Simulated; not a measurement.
# WC (P-6m2): bands and what follows from them

Aim: the bands of WC (P-6m2) near the Fermi level, with what follows from them: the Fermi surface and transport coefficients.

Program: an electronic-structure code. Level of theory: DFT PBE, scalar-relativistic, plane waves, PAW. These are calculated values, not measurements.

1 further run of the same task is left out (set aside as unsound or not needed).

## 1. The starting structure

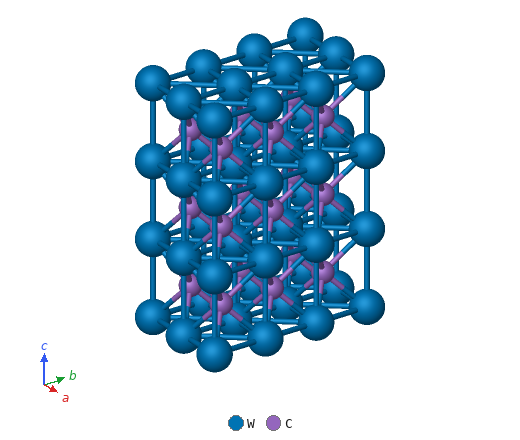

Start, viewed slightly off an axis; tungsten blue, carbon purple. 2×3×3 cells are drawn. Atoms on the faces are drawn again on the opposite ones.

As a file:

```cif
data_structure
_symmetry_space_group_name_H-M 'P 1'
_symmetry_Int_Tables_number 1
_cell_length_a 2.9005
_cell_length_b 2.9005
_cell_length_c 2.8290
_cell_angle_alpha 90.000
_cell_angle_beta 90.000
_cell_angle_gamma 120.000
_cell_volume 20.61
loop_
_atom_site_label
_atom_site_type_symbol
_atom_site_fract_x
_atom_site_fract_y
_atom_site_fract_z
_atom_site_occupancy
W1 W 0.00000 0.00000 0.00000 1
C1 C 0.66667 0.33333 0.50000 1
```

The cell is the measured one, not relaxed. At PBE, an earlier run found 8.50 GPa for this cell of 10.306 Å³/atom (14×14×12 mesh), no gap. The cell is compressed at this level.

## 2. Bands on a fine mesh, Fermi surface

input.yaml

```yaml
crystal:
  lattice:
    - [2.9005011018, 0.0, 0.0]
    - [-1.4502505509, 2.5119076379, 0.0]
    - [0.0, 0.0, 2.828999674]
  atoms:
    - { symbol: W, position: [0.0, 0.0, 0.0] }
    - { symbol: C, position: [0.6666666667, 0.3333333333, 0.5] }
basis:
  ecutwfc: 420
  ecutrho_ratio: 4
kpoints:
  mp_grid: { grid: [14, 14, 12] }
hamiltonian:
  xc: pbe
scf:
  occupations: { method: gaussian, width: 0.05 }
output:
  forces: true
  stress: true
  eigenvalues: true
  eigenstates:
    nscf_kmesh: { grid: [24, 24, 22] }
    de_dk: true
    e_range: [-2.5, 2.5]
  write_density: true
  write_potential: true
  elf: true
  volumetric_format: npy
```

Launch:

```bash
$ dft run input.yaml --threads 4 --pin off --max-ram 9216MiB --backend cpu --events-out ev --progress --plain --runs-dir out
```

The program printed:

```text
Warning: RAYON_NUM_THREADS=4 ignored (pool sized by the plan → 4); use --threads N
Engine: dft, x86_64-unknown-linux-gnu
Pseudopotentials: kind: paw
Pseudopotential: W, paw, valence charge 14, recommended cutoff 420 eV (normal), W.paw
Pseudopotential: C, paw, valence charge 4, recommended cutoff 420 eV (normal), C.paw
Functional definition: PBE
  parameter kappa = 0.804
  parameter beta = 0.06672455060314922
  exchange = pbe_x(kappa = kappa, mu = beta*pi^2/3)
  correlation = pbe_c(beta = beta)
Crystal: 2 atoms, lattice volume = 20.611 Å³
Basis set: ecut = 420 eV, 405 PW (Γ), exchange–correlation on 40×40×40 points (8 copies of the dense FFT grid, shifted against one another)
Bands: 13, of which v1, the nominal top of the filled ones, is band 9 counted from 1 (8 counted from 0)
Symmetry: 12 space group operations
Space group: P-6m2 (ITA 187), of the structure as read, at distance tolerance 2.7e-5 Å
k-points: 168 of 2352 (time reversal used)
Non-local potential: W, projectors of the file, l = 0: 3, l = 1: 2, l = 2: 2, l = 3: 1
Non-local potential: C, projectors of the file, l = 0: 2, l = 1: 2, l = 2: 1
PAW form: soft (Blöchl's): semilocal exchange-correlation on the pseudo side does not see the compensation charge
PAW one-centre angular grid: W, 590 points (default); XC on 64 Gauss nodes
PAW one-centre angular grid: C, 110 points (default); XC on 64 Gauss nodes
Initial density: superposition of atomic densities (neutral atoms: chi_scale 0, normalization atom), corrected by the library's trained network
Initial wavefunctions: pseudopotential atomic-orbital guess
Functional: x = pbe(κ = 0.804, μ = 0.2195149727645171), c = pbe(β = 0.06672455060314922)
SCF iter   1: F=—  HF=-10636.044478 eV  |F-HF|=—  |Δ(HF+E_count)|=         —  Δρ=7.25e-3  dr2=2.54e-3  ethr=1.77e-3  ⟨swp⟩=5.8  Hψ=10943  notcnv=0
preconditioner: auto → none  [insulator: Δε(μ)=0.057 eV  Ē_g=10.162 eV  σ=0.050 eV  W_gap=0.56  n_scr=8 (ndim 8)  ℏωp=25.9 eV  f_vac=0.000  D(μ)=0.30/eV (n_scr^D=0)  ε∞_Penn≈7.5]
SCF iter   2: F=—  HF=-10636.047046 eV  |F-HF|=—  |Δ(HF+E_count)|=   2.57e-3  Δρ=3.66e-3  dr2=5.71e-4  ethr=1.41e-5  ⟨swp⟩=2.0  Hψ=4211  notcnv=0
SCF iter   3: F=—  HF=-10636.047963 eV  |F-HF|=—  |Δ(HF+E_count)|=   9.17e-4  Δρ=3.11e-4  dr2=1.14e-5  ethr=3.17e-6  ⟨swp⟩=2.2  Hψ=3117  notcnv=0
SCF iter   4: F=—  HF=-10636.047962 eV  |F-HF|=—  |Δ(HF+E_count)|=   3.90e-7  Δρ=6.53e-5  dr2=2.82e-7  ethr=6.31e-8  ⟨swp⟩=2.2  Hψ=3504  notcnv=0
SCF iter   5: F=—  HF=-10636.047963 eV  |F-HF|=—  |Δ(HF+E_count)|=   5.46e-7  Δρ=6.55e-6  dr2=3.07e-9  ethr=1.57e-9  ⟨swp⟩=2.4  Hψ=3483  notcnv=0
SCF iter   6: F=—  HF=-10636.047963 eV  |F-HF|=—  |Δ(HF+E_count)|=   2.22e-9  Δρ=5.77e-7  dr2=2.10e-11  ethr=1.71e-11  ⟨swp⟩=2.7  Hψ=3662  notcnv=0
SCF iter   7: F=-10636.047963 eV  HF=-10636.047963 eV  |F-HF|=3.64e-12  |Δ(HF+E_count)|=  2.55e-11  Δρ=5.06e-8  dr2=3.19e-13  ethr=1.00e-12  ⟨swp⟩=6.0  Hψ=8929  notcnv=0
SCF 1 converged in 7 iterations: F = -10636.047963 eV  dr2 = 3.19e-13
NSCF: frozen V_eff on 732 k-points
SCF converged after 7 iterations
Free energy (F): -10636.047963 eV
Harris-Foulkes:  -10636.047963 eV  (|F-HF|=3.64e-12)
Internal energy: -10636.047570 eV  (E = F + TS)
E sigma→0 (E₀):  -10636.047767 eV
Entropy (-TS):   -0.000392 eV (-0.196 meV/atom)
Fermi energy:    20.721651 eV
--- Per-component energies (eV) ---
  E_band       = -55.719382
  E_kinetic    = 542.673597
  E_local      = -659.777423  (includes V_loc(G=0)·N_el)
  E_nonlocal   = 25.512885
  E_hartree    = 233.868409
  E_xc         = -316.792255
  E_vxc        = -300.756870  (∫ρ·V_xc dr)
  E_paw        = -8661.205958  (= ΣΔE_a)
  E_vpaw       = -131.108341  (= ΣTr[D̂ρ^β])
  E_aug_tail   = -0.000061  (compensation charges beyond the density's cutoff)
  E_ewald      = -1800.326764
  E_smearing   = -0.000392  (= −TS)
  E_closure    = 0.000000  (closes the sum)
  Σ components = -10636.047963   (vs F -10636.047963, Δ=0.00e0)
--- Forces (eV/Å), atoms counted from 1 ---
  atom   1  W     -0.00000000     0.00000000     0.00000000
  atom   2  C     -0.00000000     0.00000000     0.00000000
  max |Σ_I F_I| component: 6.66e-16 eV/Å
--- Stress (GPa, compression-positive) ---
        8.249609      -0.000000      -0.000000
        0.000000       8.249609       0.000000
       -0.000000       0.000000       9.011659
  P = ⅓ Tr σ = 8.5036 GPa (85.036 kbar)
--- Band table (eV; the first three rows and the last of 168) ---
  k-point 0: bands = ["-53.1701", "-17.1855", "-17.0815", "-17.0815", "6.2490", "16.3969", "17.3748", "17.3748", "20.8380", "24.0146", "24.0146", "26.3998", "26.3998"]
  k-point 1: bands = ["-53.1673", "-17.2395", "-17.0769", "-17.0769", "6.4206", "16.3133", "17.4525", "17.4525", "20.8162", "23.4313", "23.4313", "26.7401", "26.7401"]
  k-point 2: bands = ["-53.1595", "-17.3848", "-17.0642", "-17.0642", "6.9140", "15.9275", "17.6750", "17.6750", "20.9973", "22.3727", "22.3727", "27.0112", "27.0112"]
  k-point 167: bands = ["-53.0614", "-17.7525", "-17.6239", "-17.4933", "9.7298", "13.5516", "15.2753", "19.0909", "20.0810", "25.2660", "27.1865", "28.1975", "30.0541"]
--- Fermi surface from the table of eigenstates, both spin states counted (twice the sheets' area in a run without spin) ---
  How far the three rows differ hints at the mesh's error and does not bound it.
  reading                E - E_F (eV)   area (Å⁻²)  resistivity times mean free path along x, y, z (Ω·m²), under one mean free path over the surface
  by tetrahedra                0.0067       11.444  2.5503e-15  2.5503e-15  2.9521e-15
  by the states' slopes  not read: the table lacks a row of a band that the level cuts (widen output.eigenstates.e_range, raise output.eigenstates.top_band)
  on every second point       -0.0364        9.538  3.0105e-15  3.0105e-15  3.6810e-15
```

Run time: 5 s. Hardware: 4 threads of Intel Xeon Platinum 8259CL at 2.50GHz (Skylake/Cascade Lake), shared host; peak memory 0.45 GiB.

In short: volume 10.306 Å³/atom, pressure 8.50 GPa, a metal on this mesh.

Bands that cross the Fermi level on the 24×24×22 mesh (edges cut at 2.5 eV from it):

```tsv
spin	band	lowest (eV)	highest (eV)
both	9	-2.14	0.73
both	10	-0.57	2.49
```

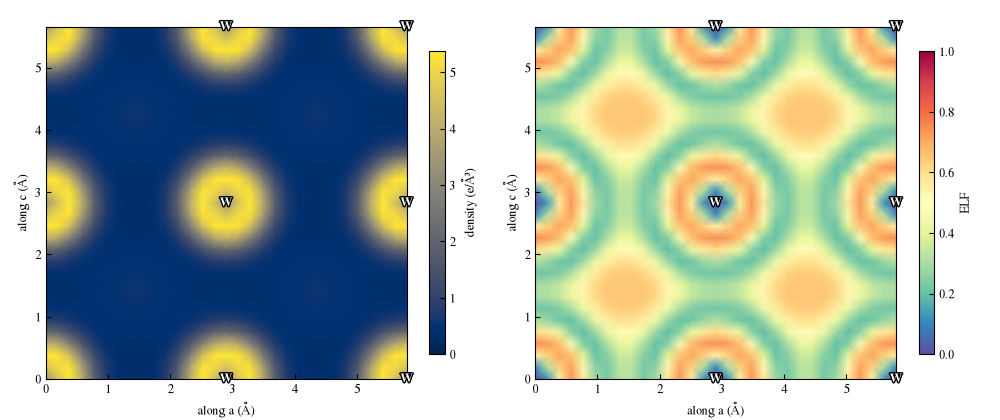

Density (left) and ELF (right) in a lattice plane of the grid's cell (edges 2.90 and 2.83 Å, at 0.000 of the third edge), which holds W. Only atoms in the plane are labelled. Both are smooth fields of the valence electrons: close to the nuclei they are not physical.

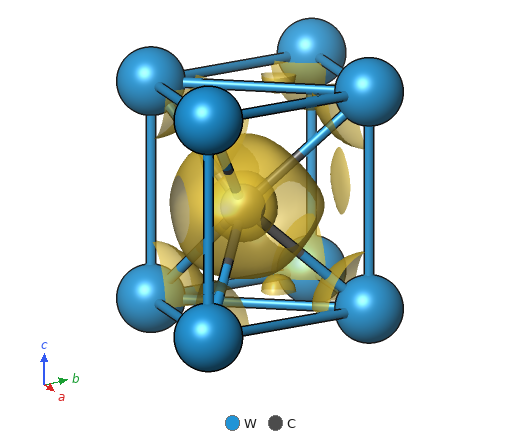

Surface of ELF = 0.61, drawn in one cell.

The highest ELF values outside the cores: 0.81 beside C, off the lines to its neighbours, 0.7 Å from C; 0.67 between the atoms, 1.7 Å from W.

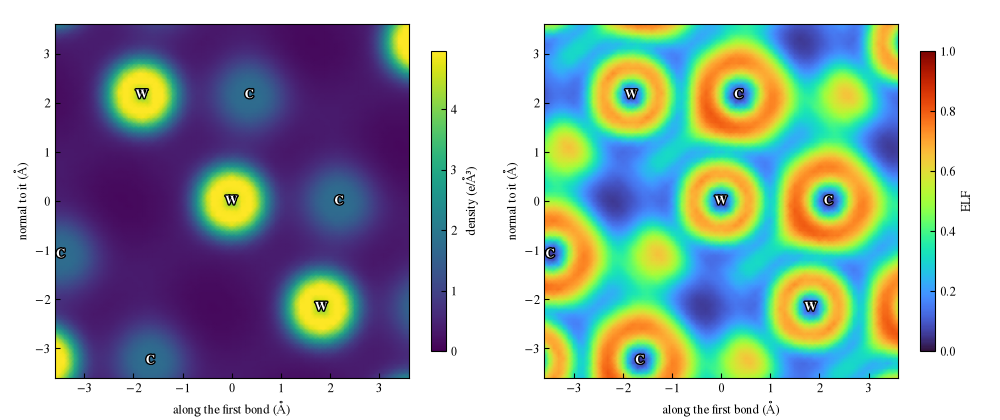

Density and ELF in the plane through atom 1 (W) and two of its nearest C neighbours; the density scale stops at 4.96 e/Å³.

## 3. States of the whole zone by energy, transport at constant relaxation time

Edit input.yaml of step 2 so:

```diff
@@ -21,9 +21,2 @@
   eigenvalues: true
-  eigenstates:
-    nscf_kmesh: { grid: [24, 24, 22] }
-    de_dk: true
-    e_range: [-2.5, 2.5]
-  write_density: true
-  write_potential: true
-  elf: true
-  volumetric_format: npy
+  states_by_energy: { minimum_broadening: 0.025 }
```

Launch:

```bash
$ dft run input.yaml --threads 4 --pin off --max-ram 9216MiB --backend cpu --events-out ev --progress --plain --runs-dir out
```

The program printed:

```text
Warning: RAYON_NUM_THREADS=4 ignored (pool sized by the plan → 4); use --threads N
[... 9 set-up lines as earlier in the session ...]
Crystal: 2 atoms, lattice volume = 20.611 Å³
Basis set: ecut = 420 eV, 405 PW (Γ), exchange–correlation on 40×40×40 points (8 copies of the dense FFT grid, shifted against one another)
Bands: 13, of which v1, the nominal top of the filled ones, is band 9 counted from 1 (8 counted from 0)
[... 2 set-up lines as earlier in the session ...]
k-points: 168 of 2352 (time reversal used)
[... 8 set-up lines as earlier in the session ...]
SCF iter   1: F=—  HF=-10636.044478 eV  |F-HF|=—  |Δ(HF+E_count)|=         —  Δρ=7.25e-3  dr2=2.54e-3  ethr=1.77e-3  ⟨swp⟩=5.8  Hψ=10943  notcnv=0
preconditioner: auto → none  [insulator: Δε(μ)=0.057 eV  Ē_g=10.162 eV  σ=0.050 eV  W_gap=0.56  n_scr=8 (ndim 8)  ℏωp=25.9 eV  f_vac=0.000  D(μ)=0.30/eV (n_scr^D=0)  ε∞_Penn≈7.5]
SCF iter   2: F=—  HF=-10636.047046 eV  |F-HF|=—  |Δ(HF+E_count)|=   2.57e-3  Δρ=3.66e-3  dr2=5.71e-4  ethr=1.41e-5  ⟨swp⟩=2.0  Hψ=4211  notcnv=0
SCF iter   3: F=—  HF=-10636.047963 eV  |F-HF|=—  |Δ(HF+E_count)|=   9.17e-4  Δρ=3.11e-4  dr2=1.14e-5  ethr=3.17e-6  ⟨swp⟩=2.2  Hψ=3117  notcnv=0
SCF iter   4: F=—  HF=-10636.047963 eV  |F-HF|=—  |Δ(HF+E_count)|=   9.57e-8  Δρ=6.53e-5  dr2=2.82e-7  ethr=6.31e-8  ⟨swp⟩=2.2  Hψ=3501  notcnv=0
iter 5 did not close the SCF: its close was put off for the readings that it lacked (scf_convergence_deferred on its scf_iter line)
SCF iter   5: F=-10636.047963 eV  HF=-10636.047963 eV  |F-HF|=1.84e-9  |Δ(HF+E_count)|=   2.52e-7  Δρ=6.56e-6  dr2=3.08e-9  ethr=1.57e-9  ⟨swp⟩=2.4  Hψ=3491  notcnv=0
SCF iter   6: F=-10636.047963 eV  HF=-10636.047963 eV  |F-HF|=2.55e-11  |Δ(HF+E_count)|=   2.19e-9  Δρ=5.77e-7  dr2=2.08e-11  ethr=1.71e-11  ⟨swp⟩=1.3  Hψ=6823  notcnv=0
SCF 1 converged in 6 iterations: F = -10636.047963 eV  dr2 = 2.08e-11
NSCF: frozen V_eff on 8 k-points
SCF converged after 6 iterations
Free energy (F): -10636.047963 eV
Harris-Foulkes:  -10636.047963 eV  (|F-HF|=2.55e-11)
Internal energy: -10636.047570 eV  (E = F + TS)
E sigma→0 (E₀):  -10636.047767 eV
Entropy (-TS):   -0.000392 eV (-0.196 meV/atom)
Fermi energy:    20.721653 eV
--- Per-component energies (eV) ---
  E_band       = -55.719366
  E_kinetic    = 542.673590
  E_local      = -659.777400  (includes V_loc(G=0)·N_el)
  E_nonlocal   = 25.512882
  E_hartree    = 233.868392
  E_xc         = -316.792254
  E_vxc        = -300.756870  (∫ρ·V_xc dr)
  E_paw        = -8661.205955  (= ΣΔE_a)
  E_vpaw       = -131.108344  (= ΣTr[D̂ρ^β])
  E_aug_tail   = -0.000061  (compensation charges beyond the density's cutoff)
  E_ewald      = -1800.326764
  E_smearing   = -0.000392  (= −TS)
  E_closure    = 0.000000  (closes the sum)
  Σ components = -10636.047963   (vs F -10636.047963, Δ=0.00e0)
--- Forces (eV/Å), atoms counted from 1 ---
  atom   1  W     -0.00000000     0.00000000     0.00000000
  atom   2  C     -0.00000000     0.00000000     0.00000000
  max |Σ_I F_I| component: 6.66e-16 eV/Å
--- Stress (GPa, compression-positive) ---
        8.249619       0.000000      -0.000000
        0.000000       8.249619       0.000000
       -0.000000       0.000000       9.011634
  P = ⅓ Tr σ = 8.5036 GPa (85.036 kbar)
--- Band table (eV; the first three rows and the last of 168) ---
  k-point 0: bands = ["-53.1701", "-17.1855", "-17.0815", "-17.0815", "6.2490", "16.3969", "17.3748", "17.3748", "20.8380", "24.0146", "24.0146", "26.3998", "26.3998"]
  k-point 1: bands = ["-53.1673", "-17.2395", "-17.0769", "-17.0769", "6.4206", "16.3133", "17.4525", "17.4525", "20.8162", "23.4313", "23.4313", "26.7401", "26.7401"]
  k-point 2: bands = ["-53.1595", "-17.3848", "-17.0642", "-17.0642", "6.9140", "15.9275", "17.6750", "17.6750", "20.9973", "22.3727", "22.3727", "27.0112", "27.0112"]
  k-point 167: bands = ["-53.0614", "-17.7525", "-17.6239", "-17.4933", "9.7298", "13.5516", "15.2753", "19.0909", "20.0810", "25.2660", "27.1865", "28.1975", "30.0541"]
```

Run time: 78 s. Hardware: 4 threads of Intel Xeon Platinum 8259CL at 2.50GHz (Skylake/Cascade Lake), shared host; peak memory 1 GiB.

Result: volume 10.306 Å³/atom, pressure 8.50 GPa, metallic.

A script then sums the file of states by energy over Fermi windows, for rigid-band transport at a constant relaxation time τ. Negative carriers are holes, and the chemical potential counts from the run's Fermi level:

```tsv
T (K)	electrons added (10¹⁹ cm⁻³)	chemical potential (eV)	σ/τ xx (10²⁰/Ω m s)	Seebeck xx (μV/K)	Seebeck zz (μV/K)	Lorenz xx (10⁻⁸ V²/K²)
300	0	0.022	2.2	13	6	2.46
300	1	0.023	2.2	13	6	2.46
300	-1	0.022	2.2	13	6	2.46
300	10	0.029	2.17	13	6	2.46
300	-10	0.015	2.23	13	6	2.45
300	100	0.095	1.93	12	5	2.49
300	-100	-0.045	2.49	13	7	2.44
600	0	0.026	2.22	25	12	2.53
600	1	0.027	2.21	25	12	2.53
600	-1	0.025	2.22	25	12	2.52
600	10	0.033	2.19	25	12	2.53
600	-10	0.019	2.24	25	12	2.52
600	100	0.099	1.96	22	10	2.61
600	-100	-0.042	2.49	25	14	2.47
900	0	0.032	2.24	34	18	2.65
900	1	0.033	2.24	34	18	2.65
900	-1	0.032	2.25	34	18	2.65
900	10	0.039	2.22	33	18	2.66
900	-10	0.025	2.27	34	18	2.64
900	100	0.106	2.01	29	15	2.78
900	-100	-0.035	2.5	35	21	2.56
```

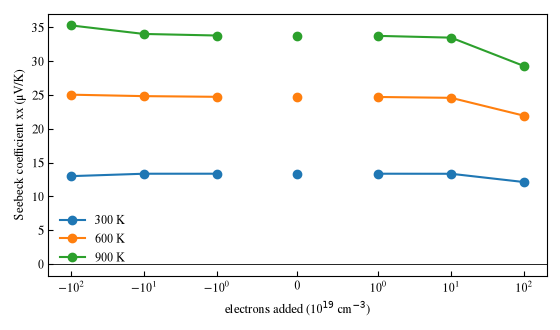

Seebeck coefficient against doping.

## 4. Outcome

```
                               quantity                                             value
       Fermi-surface area, spins summed                                         11.44 Å⁻²
resistivity × mean free path, xx and zz                           2.55, 2.95 × 10⁻¹⁵ Ω m²
                  largest S²σ/τ along x  at 900 K with 100 × 10¹⁹ cm⁻³ holes, S = 35 μV/K
```

In words: On the fine mesh the Fermi surface has sheets from 2 bands. The area isn't converged in the mesh. Among the cases computed, S²σ/τ along x is largest at 900 K for hole doping of 100 × 10¹⁹ cm⁻³. That is the edge of the range tried, not a located peak. Spin–orbit coupling is left out, though the cell holds W; in elements this heavy it can shift levels and gaps by tenths of an eV.
